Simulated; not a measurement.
# Single-point calculation of CHOS$_{2}$ (charge −1)

- system: CHOS$_{2}$, charge −1
- method: RKS PBE-D4/def2-TZVPPD

The geometry was changed on purpose from one at this level: PBE0-D4/def2-TZVPD.

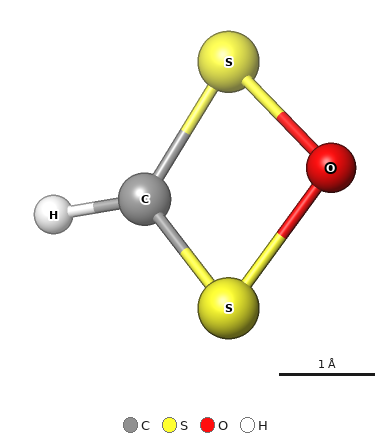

**Figure 1.** The structure (ball-and-stick view, seen at a tilt).

### The input
```yaml
crystal:
  periodic: [false, false, false]
  atoms:
    - {symbol: C, position_ang: [-0.578785, 0.199353, 0.133786]}
    - {symbol: S, position_ang: [0.865046, 0.843302, 0.743923]}
    - {symbol: O, position_ang: [1.470733, -0.506573, -0.339958]}
    - {symbol: S, position_ang: [-0.178010, -1.079953, -0.902717]}
    - {symbol: H, position_ang: [-1.578985, 0.543870, 0.364969]}
basis:
  gaussian: {orbitals: "def2-TZVPPD.json"}
total_charge: -1
hamiltonian: {xc: pbe, dispersion: d4}
```

Launched with:
```bash
dft run in.yaml --threads 2 --pin off --events-out ev --progress --plain --max-ram 4352MiB
```

### Log
```
Functional definition: PBE
  name "PBE"
  cite "Perdew, Burke & Ernzerhof, Phys. Rev. Lett. 77, 3865 (1996) doi:10.1103/PhysRevLett.77.3865"
  parent pbe
  parameter kappa = 0.804
  parameter beta = 0.06672455060314922
  exchange = pbe_x(kappa = kappa, mu = beta*pi^2/3)
  correlation = pbe_c(beta = beta)
1053 factors; their error is unknown
mean field evaluation 1: about -24755.4333 eV, gradient 4.0e1 eV
mean field evaluation 2: about -24738.3124 eV, gradient 8.4e1 eV
mean field evaluation 4: about -24758.5315 eV, gradient 1.4e1 eV
mean field evaluation 8: about -24758.9260 eV, gradient 4.6e-2 eV
mean field evaluation 16: about -24758.8985 eV, gradient 1.8e-4 eV
mean field evaluation 32: about -24755.7317 eV, gradient 1.0e-1 eV
mean field -24758.89845153 eV, -909.8727359096 hartree, gradient 4.1e-5 eV, S^2 0.000000; 4 other end points of the search recorded, 0 dependent functions left out
reference -24758.89849102 eV, -909.8727373608 hartree; 24, 24 occupied and 172, 172 virtual orbitals, 1053 factors
Total energy: -24759.06033914 eV, -909.8786851695 hartree
```

### Results in brief

```csv
quantity,value
outcome,converged
total energy,−24759.0603 eV
mean-field energy,−24758.8985 eV
dispersion energy,−0.1618 eV
SCF solution under orbital rotations,stable
hardware,"2 threads of Arm Neoverse V2, 23 GiB of memory available, shared host"
wall time,8.5 s (CPU time 17 s)
peak memory,0.26 GiB
```
